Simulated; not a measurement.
## Geometry relaxation, with input and output: W$_{6}$S$_{15}$ (part 1 of 2)

- system: W$_{6}$S$_{15}$
- method: RKS PBE-D4/def2-SVP

The geometry: GFN2-xTB start. Figures and captions count atoms from 1; the log counts them from 0 in places.

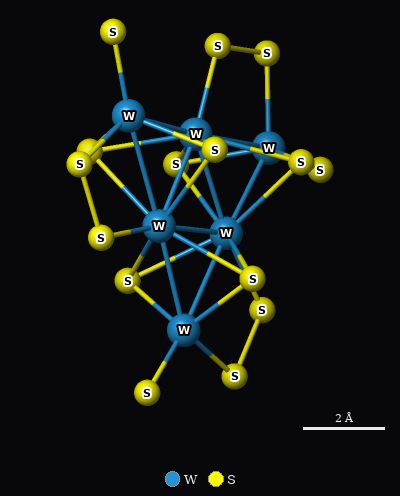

*The structure as given in the input (ball-and-stick view, seen at a tilt). Sticks mark near contacts.*

Bond lengths as drawn: S–S 2.02 Å, S–W 2.17 to 2.73 Å and W–W 2.74 to 3.00 Å.

The input
```yaml
crystal:
  periodic: [false, false, false]
  atoms:
    - {symbol: W, position_ang: [-2.779380, -1.821160, 0.000860]}
    - {symbol: W, position_ang: [-1.360560, 0.818370, 0.001260]}
    - {symbol: W, position_ang: [-0.182500, 3.319810, 0.002190]}
    - {symbol: W, position_ang: [-0.027790, -1.580490, -0.001780]}
    - {symbol: W, position_ang: [1.383880, 0.769090, 0.000180]}
    - {symbol: W, position_ang: [2.965530, -1.500160, -0.002960]}
    - {symbol: S, position_ang: [-1.764520, -1.031600, 1.961780]}
    - {symbol: S, position_ang: [-1.768450, -1.027710, -1.961170]}
    - {symbol: S, position_ang: [-4.696830, -0.457480, 0.004880]}
    - {symbol: S, position_ang: [-3.533950, -3.858780, -0.000800]}
    - {symbol: S, position_ang: [-0.011200, 2.043560, 1.963840]}
    - {symbol: S, position_ang: [-0.012370, 2.046970, -1.961280]}
    - {symbol: S, position_ang: [-3.704660, 1.296930, 0.005680]}
    - {symbol: S, position_ang: [1.961280, 4.291100, 0.002780]}
    - {symbol: S, position_ang: [-1.557880, 5.002430, 0.003940]}
    - {symbol: S, position_ang: [1.775640, -1.015030, 1.958310]}
    - {symbol: S, position_ang: [1.773580, -1.009400, -1.961860]}
    - {symbol: S, position_ang: [0.719820, -3.851960, -0.006070]}
    - {symbol: S, position_ang: [2.976480, 2.549500, 0.000740]}
    - {symbol: S, position_ang: [5.108640, -1.141620, -0.003700]}
    - {symbol: S, position_ang: [2.735220, -3.842370, -0.006810]}
basis:
  gaussian: {orbitals: def2-SVP, fitting: {mean_field: def2-universal-jkfit}}
hamiltonian: {xc: pbe, dispersion: d4}
scf: {lower_state_search: "off"}
output: {orbitals: {seedname: orbitals}}
relax: {f_tol: 0.03, max_steps: 70}
```

Run on 2 CPU threads and a GPU, shared host.

Launch command:
```bash
dft run in.yaml --threads 2 --pin off --events-out ev --progress --plain --max-ram 22528MiB --backend cuda --devices 0, --max-vram 18GiB
```

What the program printed
```
Functional definition: PBE
  name "PBE"
  cite "Perdew, Burke & Ernzerhof, Phys. Rev. Lett. 77, 3865 (1996) doi:10.1103/PhysRevLett.77.3865"
  parent pbe
  parameter kappa = 0.804
  parameter beta = 0.06672455060314922
  exchange = pbe_x(kappa = kappa, mu = beta*pi^2/3)
  correlation = pbe_c(beta = beta)
these checks for a lower state are left out or cut short: stability, starts, cluster_reference, orbital_swaps, neighbouring_geometries, increment
3282 factors; integrals over basis functions are off by at most 3.0e-2 eV
mean field evaluation 1: about -173381.5978 eV, gradient 9.1e1 eV
mean field evaluation 2: about -172807.6236 eV, gradient 4.1e2 eV
mean field evaluation 4: about -173377.2531 eV, gradient 9.1e1 eV
mean field evaluation 8: about -173393.5757 eV, gradient 4.8e1 eV
mean field evaluation 16: about -173399.0907 eV, gradient 2.1e-6 eV
mean field -173399.09072032 eV, -6372.2990498468 hartree, gradient 2.1e-6 eV, S^2 0.000000; 0 other end points of the search recorded, 0 dependent functions left out
the calculation of the forces begins
reference -173399.09083197 eV, -6372.2990539496 hartree; 162, 162 occupied and 300, 300 virtual orbitals, 3282 factors
relax step   1: F+E_penalty+E_count = -173402.41087258 eV  Δ(F+E_penalty+E_count) = +0.000e0 eV  max|allowed force component| = 1.885e0 eV/Å  Δτ_max = 0.0000 Å  (52 SCF iters, accepted)
these checks for a lower state are left out or cut short: stability, starts, cluster_reference, orbital_swaps, neighbouring_geometries, increment
3282 factors; integrals over basis functions are off by at most 3.0e-2 eV
mean field -173400.66026402 eV, -6372.3567295139 hartree, gradient 2.7e-6 eV, S^2 0.000000; 0 other end points of the search recorded, 0 dependent functions left out
[... from here on the field's lines of each further geometry are left out, up to the last ...]
relax step   2: F+E_penalty+E_count = -173404.10172045 eV  Δ(F+E_penalty+E_count) = -1.691e0 eV  max|allowed force component| = 1.256e0 eV/Å  Δτ_max = 0.1949 Å  (34 SCF iters, accepted)
relax step   3: F+E_penalty+E_count = -173404.53082291 eV  Δ(F+E_penalty+E_count) = -4.291e-1 eV  max|allowed force component| = 9.156e-1 eV/Å  Δτ_max = 0.1999 Å  (34 SCF iters, accepted)
relax step   4: F+E_penalty+E_count = -173404.66041875 eV  Δ(F+E_penalty+E_count) = -1.296e-1 eV  max|allowed force component| = 1.133e0 eV/Å  Δτ_max = 0.1955 Å  (36 SCF iters, accepted)
relax step   5: F+E_penalty+E_count = -173404.87312990 eV  Δ(F+E_penalty+E_count) = -2.127e-1 eV  max|allowed force component| = 6.773e-1 eV/Å  Δτ_max = 0.2000 Å  (35 SCF iters, accepted)
relax step   6: F+E_penalty+E_count = -173404.96464699 eV  Δ(F+E_penalty+E_count) = -9.152e-2 eV  max|allowed force component| = 4.351e-1 eV/Å  Δτ_max = 0.0714 Å  (30 SCF iters, accepted)
relax step   7: F+E_penalty+E_count = -173405.04936901 eV  Δ(F+E_penalty+E_count) = -8.472e-2 eV  max|allowed force component| = 3.568e-1 eV/Å  Δτ_max = 0.1289 Å  (31 SCF iters, accepted)
relax step   8: F+E_penalty+E_count = -173405.09295562 eV  Δ(F+E_penalty+E_count) = -4.359e-2 eV  max|allowed force component| = 1.462e-1 eV/Å  Δτ_max = 0.0717 Å  (31 SCF iters, accepted)
relax step   9: F+E_penalty+E_count = -173405.09754182 eV  Δ(F+E_penalty+E_count) = -4.586e-3 eV  max|allowed force component| = 1.112e-1 eV/Å  Δτ_max = 0.0450 Å  (32 SCF iters, accepted)
relax step  10: F+E_penalty+E_count = -173405.10007566 eV  Δ(F+E_penalty+E_count) = -2.534e-3 eV  max|allowed force component| = 3.148e-2 eV/Å  Δτ_max = 0.0210 Å  (27 SCF iters, accepted)
the calculation of the forces begins
reference -173401.63832989 eV, -6372.3926727717 hartree; 162, 162 occupied and 300, 300 virtual orbitals, 3282 factors
relax step  11: F+E_penalty+E_count = -173405.10012319 eV  Δ(F+E_penalty+E_count) = -4.753e-5 eV  max|allowed force component| = 2.725e-2 eV/Å  Δτ_max = 0.0059 Å  (27 SCF iters, accepted)
these checks for a lower state are left out or cut short: stability, starts, cluster_reference, orbital_swaps, neighbouring_geometries, increment
3282 factors; integrals over basis functions are off by at most 2.8e-2 eV
mean field -173401.63801605 eV, -6372.3926612382 hartree, gradient 2.6e-6 eV, S^2 0.000000; 0 other end points of the search recorded, 0 dependent functions left out
the calculation of the forces begins
reference -173401.63812607 eV, -6372.3926652814 hartree; 162, 162 occupied and 300, 300 virtual orbitals, 3282 factors
relax step  12: F+E_penalty+E_count = -173405.09990421 eV  Δ(F+E_penalty+E_count) = +2.190e-4 eV  max|allowed force component| = 2.619e-2 eV/Å  Δτ_max = 0.0216 Å  (29 SCF iters, rejected (line search))
relax step  13: F+E_penalty+E_count = -173405.10012319 eV  Δ(F+E_penalty+E_count) = +0.000e0 eV  max|allowed force component| = 2.725e-2 eV/Å  Δτ_max = 0.0000 Å  (27 SCF iters, accepted)
```

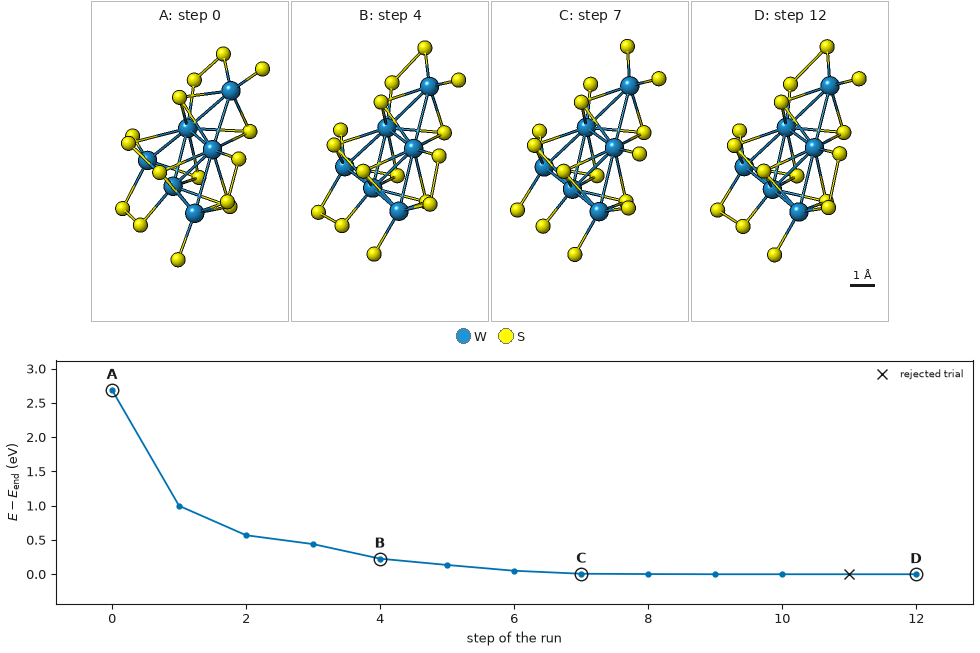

*Frames of the relaxation (ball-and-stick view, seen at a tilt) above the curves, on which the letters mark them (the first geometry is step 0 here and step 1 in the log).*

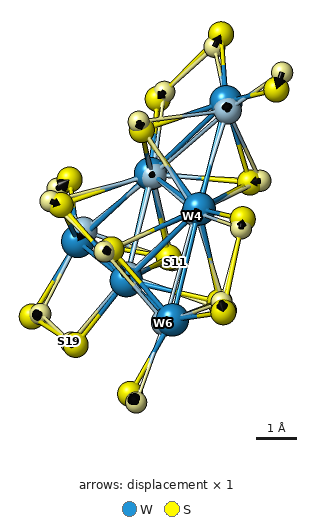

*Start (faint) and end (solid) with the displacements as black arrows, at true length (ball-and-stick view, seen at a tilt). The two geometries are laid on each other by the best rigid fit.*

Over 12 geometry steps the energy falls by 2.689 eV. Largest force component: 1.9 eV/Å at the start, 0.027 eV/Å at the end. The line search rejected the trial step at point 11 (counted from 0) and went back. The largest move after the best rigid fit is that of S15, 0.48 Å. By element the largest moves are S 0.48 Å, W 0.31 Å. Among the contacts that change: S14–S19 2.016 → 2.582 Å, W2–S11 2.678 → 2.455 Å, W2–W4 2.744 → 2.954 Å, W2–S13 2.392 → 2.187 Å. Among the angles that change: W2–W3–S15 115.5° → 90.1°, W4–W1–S10 115.3° → 90.1°, W2–W1–S10 172.1° → 149.2°. (Atoms are counted from 1 in the order of the input.)

```
Total energy: -173405.10023320 eV, -6372.5198953718 hartree
Atom 0 at    -3.037799    -1.640359     0.000735 Å, force     0.008030     0.006374    -0.000112 eV/Å
Atom 1 at    -1.421596     0.942091     0.001953 Å, force    -0.020466     0.019821    -0.000067 eV/Å
Atom 2 at     0.098286     3.450933     0.003178 Å, force     0.001001    -0.009891    -0.000007 eV/Å
Atom 3 at    -0.105053    -1.702302    -0.001528 Å, force    -0.006900    -0.027224    -0.000072 eV/Å
Atom 4 at     1.526655     0.760022    -0.000431 Å, force     0.027252     0.007895    -0.000013 eV/Å
Atom 5 at     2.939379    -1.810544    -0.003908 Å, force    -0.008975     0.004174    -0.000033 eV/Å
Atom 6 at    -1.644201    -0.919308     1.743664 Å, force     0.011082    -0.000594     0.003389 eV/Å
Atom 7 at    -1.646820    -0.916032    -1.742938 Å, force     0.011054    -0.000560    -0.003229 eV/Å
Atom 8 at    -5.020172    -0.600007     0.003215 Å, force     0.012963    -0.000451    -0.000021 eV/Å
Atom 9 at    -3.086151    -3.790109    -0.001264 Å, force     0.002085     0.007218     0.000028 eV/Å
Atom 10 at     0.029378     1.882262     1.745066 Å, force    -0.006378    -0.009327     0.003374 eV/Å
Atom 11 at     0.026770     1.885551    -1.741562 Å, force    -0.006423    -0.009336    -0.003350 eV/Å
Atom 12 at    -3.532865     1.511401     0.004068 Å, force     0.012808    -0.004521     0.000007 eV/Å
Atom 13 at     1.990920     4.647066     0.002887 Å, force    -0.006772    -0.011143     0.000002 eV/Å
Atom 14 at    -1.738992     4.568151     0.005618 Å, force     0.005736    -0.005777    -0.000021 eV/Å
Atom 15 at     1.618705    -0.967955     1.741226 Å, force    -0.005042     0.009883     0.003309 eV/Å
Atom 16 at     1.616094    -0.964674    -1.745479 Å, force    -0.005024     0.009906    -0.003209 eV/Å
Atom 17 at     0.457747    -3.815381    -0.003942 Å, force    -0.002287     0.012977     0.000025 eV/Å
Atom 18 at     3.075228     2.304016    -0.000125 Å, force    -0.010049    -0.008582    -0.000018 eV/Å
Atom 19 at     4.825138    -0.777234    -0.004343 Å, force    -0.007419    -0.001667     0.000003 eV/Å
Atom 20 at     3.029330    -4.047588    -0.006079 Å, force    -0.006276     0.010822     0.000013 eV/Å
Dipole moment:     0.000578     0.000214     0.000001 e Å
Checks for a lower state left out: stability, starts, cluster_reference, orbital_swaps, neighbouring_geometries, increment
```

Trajectory as extended XYZ (Å, eV, eV/Å), 10 of the 13 frames kept, from step=1 to step=13
```
21
Properties=species:S:1:pos:R:3:forces:R:3 step=1 energy=-173402.41087
W    -2.7794   -1.8212    0.0009   -0.8145  -0.6400  -0.0081
W    -1.3606    0.8184    0.0013    0.4643  -0.1411  -0.0023
W    -0.1825    3.3198    0.0022   -0.1483   1.0157   0.0055
W    -0.0278   -1.5805   -0.0018   -0.1228   0.4418   0.0059
W     1.3839    0.7691    0.0002   -0.3460  -0.3379  -0.0026
W     2.9655   -1.5002   -0.0030    0.9490  -0.3831  -0.0024
S    -1.7645   -1.0316    1.9618    0.7853   0.1933  -1.7109
S    -1.7685   -1.0277   -1.9612    0.7846   0.1893   1.7150
S    -4.6968   -0.4575    0.0049   -0.3563  -1.3027  -0.0012
S    -3.5339   -3.8588   -0.0008    0.4328   0.4767   0.0009
S    -0.0112    2.0436    1.9638   -0.2286  -0.7612  -1.7334
S    -0.0124    2.0470   -1.9613   -0.2294  -0.7674   1.7324
S    -3.7047    1.2969    0.0057    1.2260   1.4705  -0.0007
S     1.9613    4.2911    0.0028   -0.9556   0.9636   0.0005
S    -1.5579    5.0024    0.0039    0.1960  -0.6219  -0.0005
S     1.7756   -1.0150    1.9583   -0.5583   0.5882  -1.7022
S     1.7736   -1.0094   -1.9619   -0.5558   0.5819   1.7029
S     0.7198   -3.8520   -0.0061   -1.8846   0.3253   0.0014
S     2.9765    2.5495    0.0007    0.6724  -1.7772  -0.0008
S     5.1086   -1.1416   -0.0037   -0.6296   0.1377   0.0007
S     2.7352   -3.8424   -0.0068    1.3196   0.3487   0.0000
21
Properties=species:S:1:pos:R:3:forces:R:3 step=2 energy=-173404.10172
W    -2.8244   -1.8645    0.0005   -0.6380   0.6825   0.0015
W    -1.3220    0.8081    0.0010   -1.2558   0.1929   0.0018
W    -0.1979    3.3803    0.0026    0.9178   0.2073   0.0013
W    -0.0398   -1.5456   -0.0013    0.4630  -1.1703  -0.0028
W     1.3577    0.7413    0.0000    0.7893   0.9636   0.0014
W     3.0242   -1.5167   -0.0032   -0.2745  -0.8884  -0.0022
S    -1.6574   -0.9960    1.8046    0.2447   0.0273   0.0315
S    -1.6610   -0.9924   -1.8041    0.2461   0.0255  -0.0323
S    -4.6769   -0.4529    0.0048   -0.0584  -0.5316  -0.0014
S    -3.5088   -3.8888   -0.0008    0.1353  -0.5393  -0.0005
S    -0.0342    1.9336    1.8054   -0.0959  -0.2259   0.0384
S    -0.0356    1.9364   -1.8025   -0.0963  -0.2274  -0.0382
S    -3.6300    1.3549    0.0055    0.5411   0.6115   0.0001
S     1.9540    4.2722    0.0027   -0.4396   0.3189   0.0000
S    -1.5968    4.9955    0.0040   -0.5403   0.1570   0.0006
S     1.6913   -0.9394    1.8024   -0.1470   0.1999   0.0334
S     1.6894   -0.9347   -1.8061   -0.1467   0.1975  -0.0332
S     0.6334   -3.8183   -0.0059   -0.7967   0.1564   0.0005
S     2.9910    2.4582    0.0008    0.2584  -0.7619  -0.0006
S     5.1212   -1.1048   -0.0037    0.3951   0.3858   0.0001
S     2.7225   -3.8263   -0.0068    0.4984   0.2188   0.0006
```

Timing: the PBE-D4/def2-SVP relaxation behind this (21 atoms in its input) took 62 s of wall time on one NVIDIA H100 GPU, with 2 threads of AMD EPYC 7R13. The machine and GPU were shared, so the time is rough. The program was a development build.
